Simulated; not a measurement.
# The crystal structure of VS₂

VS₂ (space group P6₃/mmc, No. 194), with a = 3.121 Å and c = 11.845 Å. The picture shows the structure after relaxing cell and atoms with PBEsol.

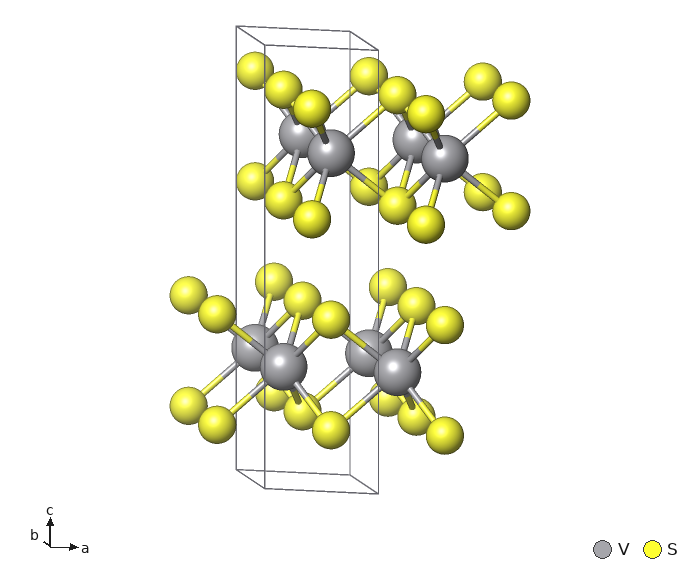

The frame is the conventional cell. Atoms beyond the cell are drawn where they complete the neighbours of those inside.

Around each V lie six S, at the corners of a trigonal prism, 2.33 Å away. The VS₆ trigonal prisms share edges with one another. Each S is bound to three V. The bonds drawn link the atoms into layers; none run from one layer to the next.

With 2 formula units in a cell of 99.9 Å³ the density is 3.82 g/cm³. Whether VS₂ takes this structure at room conditions isn't tested here.

The run (cell relaxation, PBEsol, spin-polarised, VS2, 6 atoms, k-mesh 14×14×3, cutoff 420 eV) took 2.2 min on 1 thread of Arm Neoverse V2, shared host.
